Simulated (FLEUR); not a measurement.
## Magnetic state of CeAg from several starts

A self-consistent run ends on one state, which hangs on the start. Several orders of CeAg are started in FLEUR and their energies compared.

Main program and level: FLEUR MaX-R8.1; PBE with U = 6 eV on Ce f; all-electron FLAPW, Dirac cores, scalar-relativistic bands.

### 1. Set-up

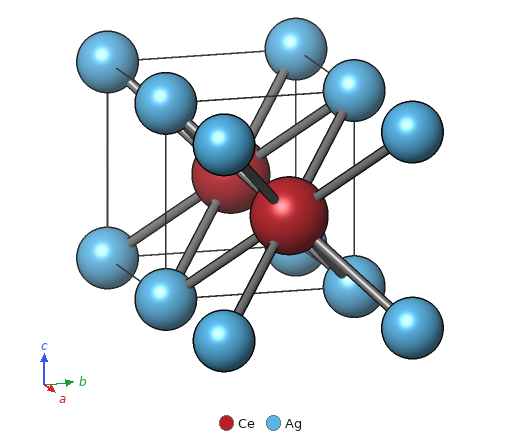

Start, viewed slightly off an axis; cerium red, silver blue. 2×1×1 cells are drawn. Some periodic images of atoms are drawn too.

Coordinates:

```xyz
2
Lattice="3.7390 0.0000 0.0000 0.0000 3.7390 0.0000 0.0000 0.0000 3.8110" Properties=species:S:1:pos:R:3 pbc="T T T"
Ce    1.8695    1.8695    1.9055
Ag    0.0000    0.0000    0.0000
```

### 2. Start 1: ferro +

The parallel start is the test of whether parallel moments hold. The U counters the self-interaction that shrinks the moments of a localised shell.

The file n_mmp_mat seeds the f occupations with whole cubic orbitals by Hund's first rule, so that the U acts from the first pass. inpgen writes inp.xml from crystal.txt; cutoffs, mixing, functional, smearing and local orbitals are then set in the file. The k list default-1 (kpts.xml, not shown) is a Γ-centred 6×6×6 mesh; where the ranks do not divide the number of points, some are split in two of half the weight.

inp.xml reads:

```
<?xml version="1.0" encoding="UTF-8" standalone="no"?>
<fleurInput fleurInputVersion="0.39">
   <comment>
      CeAg
   </comment>
   <calculationSetup>
      <cutoffs Kmax="3.6" Gmax="10.8" GmaxXC="10.8" numbands="0"/>
      <scfLoop itmax="130" minDistance="0.0001" maxIterBroyd="15" imix="Anderson" alpha="0.05" precondParam="0.0" spinf="2.0" sdNocoIR="T"/>
      <coreElectrons ctail="T" frcor="F" kcrel="0" coretail_lmax="0"/>
      <xcFunctional name="pbe" relativisticCorrections="F"/>
      <magnetism jspins="2"/>
      <soc l_soc="F" theta="0.0" phi="0.0" spav="F"/>
      <expertModes spex="0" secvar="F"/>
      <geometryOptimization l_f="F" forcealpha="1.0" forcemix="BFGS" epsdisp="0.00001" epsforce="0.00001"/>
      <ldaU l_linMix="F" mixParam="0.05" spinf="1.0"/>
   </calculationSetup>
   <cell>
      <bzIntegration valenceElectrons="29.0" mode="hist" fermiSmearingEnergy="0.00183747">
         <kPointListSelection listName="default-1"/>
         <xi:include xmlns:xi="http://www.w3.org/2001/XInclude" href="kpts.xml"> </xi:include>
      </bzIntegration>
      <xi:include xmlns:xi="http://www.w3.org/2001/XInclude" href="sym.xml"> </xi:include>
      <bulkLattice scale="1.0">
         <bravaisMatrix>
            <row-1>    7.0656859798793992     0.0000000000000000     0.0000000000000000</row-1>
            <row-2>    0.0000000000000000     7.0656859798793992     0.0000000000000000</row-2>
            <row-3>    0.0000000000000000     0.0000000000000000     7.2017462608505998</row-3>
         </bravaisMatrix>
      </bulkLattice>
   </cell>
   <atomSpecies>
      <species name="Cerium (Ce1.001" element="Ce" atomicNumber="58">
         <mtSphere radius="2.8" gridPoints="925" logIncrement="0.014"/>
         <atomicCutoffs lmax="10" lnonsphr="8"/>
         <electronConfig flipSpins="F">
            <coreConfig>(1s1/2) (2s1/2) (2p1/2) (2p3/2) (3s1/2) (3p1/2) (3p3/2) (4s1/2) (3d3/2) (3d5/2) (4p1/2) (4p3/2) (4d3/2) (4d5/2)</coreConfig>
            <valenceConfig>(5s1/2) (5p1/2) (5p3/2) (6s1/2) (5d3/2) (5d5/2) (4f5/2) (4f7/2)</valenceConfig>
            <stateOccupation state="(5d3/2)" spinUp="0.2" spinDown="0.2"/>
            <stateOccupation state="(5d5/2)" spinUp="0.3005" spinDown="0.2995"/>
            <stateOccupation state="(4f5/2)" spinUp="0.4285714285714" spinDown="0.0"/>
            <stateOccupation state="(4f7/2)" spinUp="0.5714285714286" spinDown="0.0"/>
         </electronConfig>
         <energyParameters s="6" p="6" d="5" f="4"/>
         <ldaU l="3" U="6.0" J="0.0" l_amf="F"/>
         <lo type="SCLO" l="0" n="5" eDeriv="0"/>
         <lo type="SCLO" l="1" n="5" eDeriv="0"/>
      </species>
      <species name="Silver (Ag)" element="Ag" atomicNumber="47">
         <mtSphere radius="2.8" gridPoints="925" logIncrement="0.014"/>
         <atomicCutoffs lmax="10" lnonsphr="8"/>
         <electronConfig flipSpins="F">
            <coreConfig>(1s1/2) (2s1/2) (2p1/2) (2p3/2) (3s1/2) (3p1/2) (3p3/2) (4s1/2) (3d3/2) (3d5/2)</coreConfig>
            <valenceConfig>(4p1/2) (4p3/2) (5s1/2) (4d3/2) (4d5/2)</valenceConfig>
            <stateOccupation state="(5s1/2)" spinUp="0.500000" spinDown="0.500000"/>
         </electronConfig>
         <energyParameters s="5" p="5" d="4" f="4"/>
         <lo type="SCLO" l="1" n="4" eDeriv="0"/>
      </species>
   </atomSpecies>
   <atomGroups>
      <atomGroup species="Cerium (Ce1.001">
         <relPos label="                   1">1.000/2.000 1.000/2.000 1.000/2.000</relPos>
         <force calculate="T" relaxXYZ="TTT"/>
      </atomGroup>
      <atomGroup species="Silver (Ag)">
         <relPos label="                   2">.0000000000 .0000000000 .0000000000</relPos>
         <force calculate="T" relaxXYZ="TTT"/>
      </atomGroup>
   </atomGroups>
   <output dos="F" band="F" slice="F">
      <bandDOS minEnergy="-.5*Htr" maxEnergy="0.5*Htr" sigma="0.015" storeEVData="T"/>
      <plotting iplot="0" polar="F">
         <plot TwoD="T" vec1="  1.0  0.0  0.0" vec2="  0.0  1.0  0.0" vec3="  0.0  0.0  1.0" zero="  0.0  0.0  0.0" file="plot"/>
      </plotting>
      <moessbauerParams electricFieldGradient="F" isomerShift="F" coreHyperfine="F" valenceHyperfine="F"/>
   </output>
</fleurInput>
```

crystal.txt reads:

```
CeAg
&input film=F cartesian=F /
3.73900000000  0.00000000000  0.00000000000
0.00000000000  3.73900000000  0.00000000000
0.00000000000  0.00000000000  3.81100000000
1.8897261246
1.0 1.0 1.0

2
58 0.50000000000  0.50000000000  0.50000000000 : 1.001
47 0.00000000000  0.00000000000  0.00000000000

&kpt div1=6 div2=6 div3=6 gamma=T /
```

Launch:

```
$ OMP_NUM_THREADS=1 inpgen -f crystal.txt > inpgen.log  # inp.xml is then edited as shown
$ OMP_NUM_THREADS=1 mpirun -n 4 fleur_MPI > fleur.log
```

The log of the run:

```text
Welcome to FLEUR        (www.flapw.de)
      MaX-Release 8.1          (www.max-centre.eu)

 ========== k-point set info ==========
 Selected k-point list: default-1
 k-point list type: mesh
 6 x 6 x 6
 Number of k points: 40

 ------------Calculation Setup---------------------------
 Number of MPI-tasks      :            4
 Number of PE/node        :            4
 Number of OMP-threads    :            1
 k-points in parallel     :            4
 pe's per k-point         :            1
 No of k-point loops      :           10
 Eigenvalue solver        :       lapack
 Number of basis functions:          312
 Approximate size of matrices (H+S) per k-point:         0.001 GB
 --------------------------------------------------------
 Iteration:     1   Distance:      20.39703477 me/bohr^3
 Iteration:     2   Distance:      18.53581492 me/bohr^3
 Iteration:     3   Distance:      11.63334694 me/bohr^3
 Iteration:     4   Distance:       9.28023525 me/bohr^3
 Iteration:     5   Distance:       1.26075462 me/bohr^3
 Iteration:     6   Distance:       0.88576545 me/bohr^3
 Iteration:     7   Distance:       0.51540541 me/bohr^3
 Iteration:     8   Distance:       0.07930994 me/bohr^3
 Iteration:     9   Distance:       0.05880612 me/bohr^3
 Iteration:    10   Distance:       0.02158330 me/bohr^3
 Iteration:    11   Distance:       0.02216308 me/bohr^3
 Iteration:    12   Distance:       0.00830607 me/bohr^3
 Iteration:    13   Distance:       0.00408521 me/bohr^3
 Iteration:    14   Distance:       0.00355017 me/bohr^3
 Iteration:    15   Distance:       0.00099474 me/bohr^3
 Iteration:    16   Distance:       0.00079881 me/bohr^3
 Iteration:    17   Distance:       0.00058252 me/bohr^3
 Iteration:    18   Distance:       0.00027669 me/bohr^3
 Iteration:    19   Distance:       0.00014379 me/bohr^3
 Iteration:    20   Distance:       0.00006634 me/bohr^3

 ********************************************************************
 Run finished successfully
 Stop message:
   all done
 ********************************************************************

--- out.xml (last complete iteration) ---
<iteration numberForCurrentRun="   20" overallNumber="   20">
         [... left out ...]
         <bandgap value="0.0918275498" units="eV"/>
         <sumValenceSingleParticleEnergies value="-11.2794051496" units="Htr"/>
         <FermiEnergy value="0.3311732892" units="Htr"/>
         <valenceDensity>
            <mtCharges spin="1">
               <mtCharge atomType="1" total="5.3128840" s="1.0556484" p="2.8545713" d="0.4039653" f="0.9967678"/>
               <mtCharge atomType="2" total="8.2308326" s="0.3664575" p="3.1972681" d="4.6597699" f="0.0054537"/>
            </mtCharges>
            <mtCharges spin="2">
               <mtCharge atomType="1" total="4.3087743" s="1.0534064" p="2.8476467" d="0.3826928" f="0.0231603"/>
               <mtCharge atomType="2" total="8.2294200" s="0.3710561" p="3.1886686" d="4.6631400" f="0.0049542"/>
            </mtCharges>
            <spinDependentCharge spin="1" total="15.0170234" interstitial="1.4733069" mtSpheres="13.5437166"/>
            <spinDependentCharge spin="2" total="13.9829766" interstitial="1.4447822" mtSpheres="12.5381944"/>
            <totalCharge value="29.0000000000"/>
         </valenceDensity>
         [... left out ...]
         <allElectronCharges>
            <spinDependentCharge spin="1" total="53.0170234" interstitial="1.4734504" mtSpheres="51.5435731"/>
            <spinDependentCharge spin="2" total="51.9829766" interstitial="1.4449273" mtSpheres="50.5380492"/>
            <totalCharge value="104.9999999738"/>
         </allElectronCharges>
         <magneticMomentsInMTSpheres units="muBohr">
            <globalMagMoment atomType="1" vec="0.00000   0.00000   1.00411"/>
            <localMagMoment atomType="1" vec="0.00000   0.00000   1.00411"/>
            <globalMagMoment atomType="2" vec="0.00000   0.00000   0.00141"/>
            <localMagMoment atomType="2" vec="0.00000   0.00000   0.00141"/>
         </magneticMomentsInMTSpheres>
         <moessbauerParams unitsHFF="kG" unitsIS="e/bohr^3" unitsEFG="Htr/bohr^2">
         </moessbauerParams>
         <totalEnergy value="   -14182.6680619484" units="Htr">
            <sumOfEigenvalues value="    -8651.6469542752">
               <coreElectrons value="-8640.3675491255"/>
               <valenceElectrons value="-11.2794051496"/>
            </sumOfEigenvalues>
            <densityCoulombPotentialIntegral value="-23257.5166792948"/>
            <densityEffectivePotentialIntegral value="-23727.2125122117"/>
            <chargeDenXCDenIntegral value="-359.7935260556"/>
            <FockExchangeEnergyValence value="0.0000000000"/>
            <FockExchangeEnergyCore value="0.0000000000"/>
            <atomTypeDependentContributions atomType="1">
               <electronNucleiInteractionDifferentMTs value="10781.0726315893"/>
               <MadelungTerm value="-31.4678405014"/>
            </atomTypeDependentContributions>
            <atomTypeDependentContributions atomType="2">
               <electronNucleiInteractionDifferentMTs value="6443.9240508902"/>
               <MadelungTerm value="-13.3222424561"/>
            </atomTypeDependentContributions>
            <dftUCorrection value="-0.1050112551"/>
            <tkbTimesEntropy value="0.0004627080"/>
            <freeEnergy value="-14182.6685246564"/>
            <extrapolationTo0K value="-14182.6682933024"/>
         </totalEnergy>
         <ldaUDensityMatrix>
            <densityMatrixFor spin="1" atomType="1" uIndex="1" l="3" U="6.00000000" J="0.00000000">
               (+0.00334,+0.00000) (+0.00000,+0.00000) (+0.00000,+0.00000) (+0.00000,+0.00000) (-0.00073,+0.00000) (+0.00000,+0.00000) (+0.00000,+0.00000)
               (+0.00000,+0.00000) (+0.49004,+0.00000) (+0.00000,+0.00000) (+0.00000,+0.00000) (+0.00000,+0.00000) (-0.48584,+0.00000) (+0.00000,+0.00000)
               (+0.00000,+0.00000) (+0.00000,+0.00000) (+0.00365,+0.00000) (+0.00000,+0.00000) (+0.00000,+0.00000) (+0.00000,+0.00000) (-0.00073,+0.00000)
               (+0.00000,+0.00000) (+0.00000,+0.00000) (+0.00000,+0.00000) (+0.00269,+0.00000) (+0.00000,+0.00000) (+0.00000,+0.00000) (+0.00000,+0.00000)
               (-0.00073,+0.00000) (+0.00000,+0.00000) (+0.00000,+0.00000) (+0.00000,+0.00000) (+0.00365,+0.00000) (+0.00000,+0.00000) (+0.00000,+0.00000)
               (+0.00000,+0.00000) (-0.48584,+0.00000) (+0.00000,+0.00000) (+0.00000,+0.00000) (+0.00000,+0.00000) (+0.49004,+0.00000) (+0.00000,+0.00000)
               (+0.00000,+0.00000) (+0.00000,+0.00000) (-0.00073,+0.00000) (+0.00000,+0.00000) (+0.00000,+0.00000) (+0.00000,+0.00000) (+0.00334,+0.00000)
            </densityMatrixFor>
            <densityMatrixFor spin="2" atomType="1" uIndex="1" l="3" U="6.00000000" J="0.00000000">
               (+0.00313,+0.00000) (+0.00000,+0.00000) (+0.00000,+0.00000) (+0.00000,+0.00000) (-0.00056,+0.00000) (+0.00000,+0.00000) (+0.00000,+0.00000)
               (+0.00000,+0.00000) (+0.00372,+0.00000) (+0.00000,+0.00000) (+0.00000,+0.00000) (+0.00000,+0.00000) (+0.00011,+0.00000) (+0.00000,+0.00000)
               (+0.00000,+0.00000) (+0.00000,+0.00000) (+0.00341,+0.00000) (+0.00000,+0.00000) (+0.00000,+0.00000) (+0.00000,+0.00000) (-0.00056,+0.00000)
               (+0.00000,+0.00000) (+0.00000,+0.00000) (+0.00000,+0.00000) (+0.00264,+0.00000) (+0.00000,+0.00000) (+0.00000,+0.00000) (+0.00000,+0.00000)
               (-0.00056,+0.00000) (+0.00000,+0.00000) (+0.00000,+0.00000) (+0.00000,+0.00000) (+0.00341,+0.00000) (+0.00000,+0.00000) (+0.00000,+0.00000)
               (+0.00000,+0.00000) (+0.00011,+0.00000) (+0.00000,+0.00000) (+0.00000,+0.00000) (+0.00000,+0.00000) (+0.00372,+0.00000) (+0.00000,+0.00000)
               (+0.00000,+0.00000) (+0.00000,+0.00000) (-0.00056,+0.00000) (+0.00000,+0.00000) (+0.00000,+0.00000) (+0.00000,+0.00000) (+0.00313,+0.00000)
            </densityMatrixFor>
         </ldaUDensityMatrix>
         <ldaUDensityMatrixConvergence>
            <distance spin="1" distance="0.000001"/>
            <distance spin="2" distance="0.000000"/>
         </ldaUDensityMatrixConvergence>
         <densityConvergence units="me/bohr^3">
            <chargeDensity spin="1" distance="0.0000453257"/>
            <chargeDensity spin="2" distance="0.0000479225"/>
            <overallChargeDensity distance="0.0000663360"/>
            <spinDensity distance="0.0000655858"/>
         </densityConvergence>
      </iteration>
```

It took 27 s on 4 MPI ranks of Intel Xeon Platinum 8488C (Sapphire Rapids), shared host; peak memory 0.3 GiB.

Spin moment in the muffin-tin sphere by atom:

```
atom  spin moment in the muffin-tin sphere (μB)
 Ce1                                       1.00
 Ag2                                       0.00
```

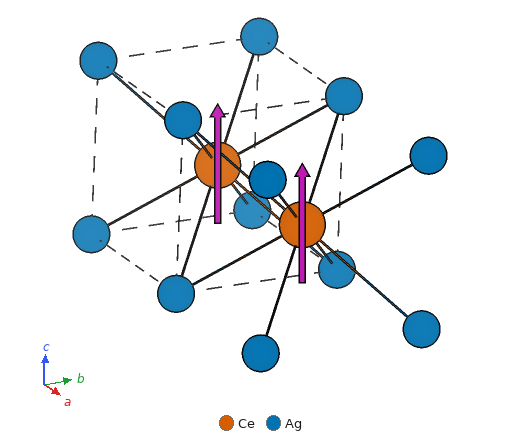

Spin moment in the muffin-tin sphere as arrows, the longest 1.00 μB. Up and down stand for the sign. Arrows give size and sign along the axis of quantisation, drawn up and down the page. 2×1×1 cells are drawn. Some periodic images of atoms are drawn too.

Read from the output:

| Item | Value |
| --- | --- |
| free energy | -385930.0712 eV |
| program's band gap on this mesh (in a metal only a level spacing) | 0.09183 eV |
| magnetization | 1.034 μB |
| final state | ferromagnetic |

After 20 cycles the largest moment stands at 1.00 μB.

[end of part 1 of 3]

[Logs and program files are shortened in this print: banners, set-up blocks, solver, clock and traceback lines can be left out without a mark of their own.]

[Logs are printed without paths, hosts, clocks, repeated set-up lines and the standing remarks that a program may print on its own settings, such as how far it seeks lower states.]

[Hosts, paths, dates, database ids (printed as entryN), source tags and the programs' standing remarks are cut or masked in the printed files.]

[Where a cell is said to come from a database of computed structures, the database is the Materials Project.]
